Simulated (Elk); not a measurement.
# AgCl (Chlorargyrite): what the settings do to the optical spectrum, part 2 of 2

Settings are changed, step by step, from a base run on AgCl (Chlorargyrite). The cell comes from an older database entry, whose edges can differ from later determinations, mostly by under a per cent.

Elk 11.2.3 (patched build); DFT, PBE, all-electron APW+lo, Dirac cores, scalar-relativistic bands, independent-particle optical response without local fields.

So far. Step 6 (Bootstrap kernel with scissors of 1.5 eV): Against “RPA with local fields”: ε∞ goes from 4.89 to 4.84, at about the same cost with the bands' step included (this step alone took 65 s, against 65 s). Kernel and scissors change together here, so their effects are mixed. Step 7 (Broadening, 0.5 eV): ε∞ goes from 5.18 to 5.15, at about the same cost with the bands' step included (this step alone took 1.2 s, against 1.2 s).

The database entry behind the starting cell differs from later determinations by our own check (an axis about 1.4 % short against later determinations), so it need not match the best structure at ambient conditions.

## Step 8: Ground state for the next step

The same ground state, with the settings of the next step.

This step: DFT, PBE, all-electron APW+lo, Dirac cores, scalar-relativistic bands, ground state (Elk 11.2.3 (patched build)).

elk.in

```
tasks
  1
  120

xctype
  20

nempty
  8

lorbcnd
  .true.

rgkmax
  7.0

swidth
  0.0018375

maxscl
  100

epsengy
  1e-05

sppath
  './'

avec
  0.000000000000 5.168400950851 5.168400950851
  5.168400950851 0.000000000000 5.168400950851
  5.168400950851 5.168400950851 0.000000000000

atoms
  2
  'Ag.in'
  1
  0.000000000000 0.000000000000 0.000000000000   0.000 0.000 0.000
  'Cl.in'
  1
  0.500000000000 0.500000000000 0.500000000000   0.000 0.000 0.000

ngridk
  5 5 5

vkloff
  0.2500 0.5000 0.6250
```

On the command line:

```
OMP_NUM_THREADS=2 elk
```

Numbers of over 12 decimals in the logs are rounded to 6 here.

Log:

```text
ear             :     -638.22344422821
 electron-nuclear            :     -12753.816504136
 Hartree                     :      1763.6894561622
 Madelung                    :     -7007.4833836331
 xc potential                :     -231.52780645720
 exchange                    :     -174.53834823745
 correlation                 :     -3.184286
 electron entropic           :    -0.39788651459696E-09
 total energy                :     -5778.8299902738

Density of states at Fermi energy :   0.6835886625E-05
 (states/Hartree/unit cell)

[...]
Charges :
 core                        :    38.00000000
 valence                     :    26.00000000
 interstitial                :    2.546405762
 muffin-tins (core leakage)
  species : 1 (Ag)
   atom 1                    :    45.80656680     ( -0.3322564694E-06)
  species : 2 (Cl)
   atom 1                    :    15.64702743     (  0.1502829111E-04)
 total in muffin-tins        :    61.45359424
 total calculated charge     :    63.99983817
 total charge                :    64.00000000
 error                       :   0.1618312799E-03

┌──────────────────────────────┐
│ Self-consistent loop stopped │
└──────────────────────────────┘

Wrote STATE.OUT
[key lines of the parts left out:]
total energy                :     -5778.8300414228
```

The job ended after 15 s (2 threads of Intel Xeon Platinum 8375C at 2.90GHz (Ice Lake), shared host; peak memory 0.08 GiB).

Numbers from this step:

- Fermi energy: 4.012 eV
- DOS at the Fermi level: 2.51e-7 states/eV/cell
- gap on the k-mesh: 1.566 eV
- direct gap on the mesh: 3.187 eV

## Step 9: Coarser mesh, 5×5×5

The spectrum is a sum over the zone, so the mesh is the first thing to converge.

This step: DFT, PBE, all-electron APW+lo, Dirac cores, scalar-relativistic bands, independent-particle optical response without local fields (Elk 11.2.3 (patched build)).

elk.in, as its differences from that of step 8:

```diff
@@ -1,4 +1,6 @@
 tasks
-  1
-  120
+  121
+
+optcomp
+  1 1
 
@@ -17,9 +19,7 @@
 swidth
-  0.0018375
+  0.0055124
 
-maxscl
-  100
-
-epsengy
-  1e-05
+wplot
+  400 100 0
+  0.0 0.91873
```

On the command line:

```
OMP_NUM_THREADS=2 elk
```

Log:

```text
┌─────────────────────────────────┐
│ Elk code version 11.2.3 started │
└─────────────────────────────────┘

Info(readinput): the functional depends on the density's gradient
 muffin-tin radial points multiplied by    2.00000
 (not where nrmtscf is given)

┌────────────────────┐
│ Current task : 121 │
└────────────────────┘

Info(dielectric):
 dielectric tensor written to EPSILON_ij.OUT
 optical conductivity written to SIGMA_ij.OUT
 for components
  i = 1, j = 1

┌──────────────────┐
│ Elk code stopped │
└──────────────────┘
```

The job ended after 0.67 s (2 threads; peak memory 0.03 GiB).

This step gave:

| Property | Result |
| --- | --- |
| electronic dielectric constant ε∞, mean over x, y and z (by symmetry where fewer were run) | 5.094 |

The sum runs over mesh points 0.40 Å⁻¹ apart with no interpolation, so peaks are partly noise of the mesh, and static values can be far off.

The Im ε has structure finer than the step of the table below, so its rows give means over 2 eV, whole bins alone (the curve runs from 0 to 24.9 eV). Peaks (eV: height): base run 4.7: 7.34, 8.7: 5.23, 10.2: 4.59; coarser mesh, 5×5×5 5.1: 7.56, 6.2: 5.07, 8.7: 5.55, 10.2: 4.75.

The runs together. The Im ε by photon energy; means over each step:

| photon energy (eV) | base run | coarser mesh, 5×5×5 |
| --- | --- | --- |
| 2 | 0.178 | 0.155 |
| 4 | 4.10 | 3.82 |
| 6 | 4.42 | 4.59 |
| 8 | 4.23 | 4.18 |
| 10 | 3.74 | 3.71 |
| 12 | 2.50 | 2.51 |
| 14 | 1.30 | 1.33 |
| 16 | 1.08 | 1.06 |
| 18 | 0.865 | 0.848 |
| 20 | 0.826 | 0.841 |
| 22 | 0.533 | 0.523 |

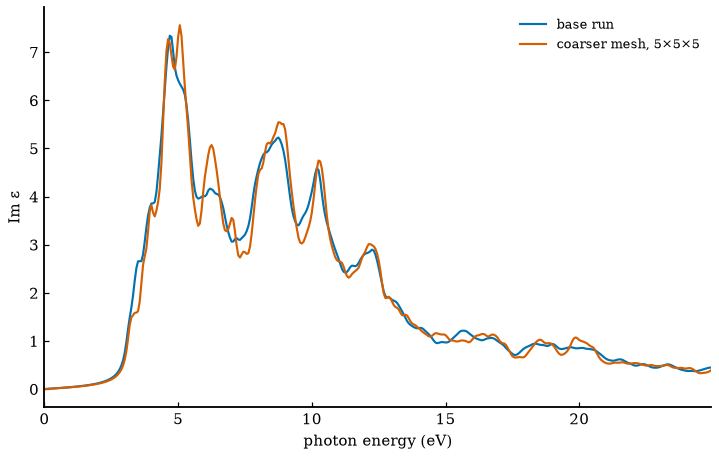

Im ε against photon energy.

ε∞ goes from 5.18 to 5.09, in 18 % of the base run's time with the bands' step included (this step alone took 0.67 s, against 1.2 s). Some of the saving comes from restarting its ground state from the converged density.

## Step 10: The ladder

Times include the step that made the bands; memory is that of the last step alone.

Times are for 2 threads of Intel Xeon Platinum 8375C at 2.90GHz (Ice Lake), shared host. The series side by side:

| no. | run | electronic dielectric constant ε∞, mean over x, y and z (by symmetry where fewer were run) | time | memory (GiB) |
| --- | --- | --- | --- | --- |
| 1 | independent particles | 5.180 | 85 s | 0.04 |
| 2 | RPA with local fields | 4.887 | 2.5 min | 0.07 |
| 3 | ALDA kernel | 4.966 | 2.5 min | 0.07 |
| 4 | bootstrap kernel with scissors of 1.5 eV | 4.843 | 2.5 min | 0.07 |
| 5 | broadening, 0.5 eV | 5.152 | 85 s | 0.04 |
| 6 | coarser mesh, 5×5×5 | 5.094 | 16 s | 0.03 |

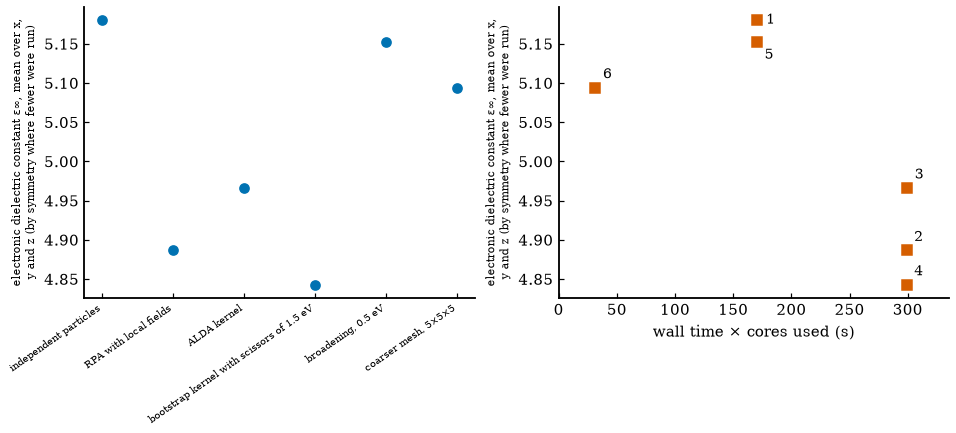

The series as plots; the last panel sets the first result against cost, with the runs numbered as in the table.

## Step 11: Results

| Property | Result |
| --- | --- |
| electronic dielectric constant ε∞, mean over x, y and z (by symmetry where fewer were run) (independent particles) | 5.18 |

ε∞ moves most in “bootstrap kernel with scissors of 1.5 eV, local fields included” (-7 %), “RPA with local fields” (-6 %) and “ALDA kernel, local fields included” (-4 %). It changes by under 1 % in “broadening, 0.5 eV”. On the mesh the gap is 1.17 eV and the least direct gap 3.12 eV, so on this mesh the band edges lie at different points. Across the runs of step 10 the electronic dielectric constant ε∞, mean over x, y and z (by symmetry where fewer were run) runs from 4.84 (bootstrap kernel with scissors of 1.5 eV) to 5.18 (independent particles), while the wall time spans a factor of 9.5. In the base spectrum excitons and phonon-assisted transitions are missing, and so are local fields; PBE gaps are as a rule too small, which pulls the onset down and ε∞ up. Long-range and bootstrap kernels model the attraction of electron and hole only roughly. In the base run the sum runs over mesh points 0.25 Å⁻¹ apart with no interpolation, so peaks are partly noise of the mesh and static values carry its error. The mesh is shifted off Γ, so gaps read from it can miss the band edges.

[Machine, clock and banner lines and Python warnings are left out of the logs.]

[Logs are printed without paths, hosts, clocks, repeated set-up lines and the standing remarks that a program may print on its own settings, such as how far it seeks lower states.]

[Hosts, paths, dates, database ids (printed as entryN), source tags and the programs' standing remarks are cut or masked in the printed files.]
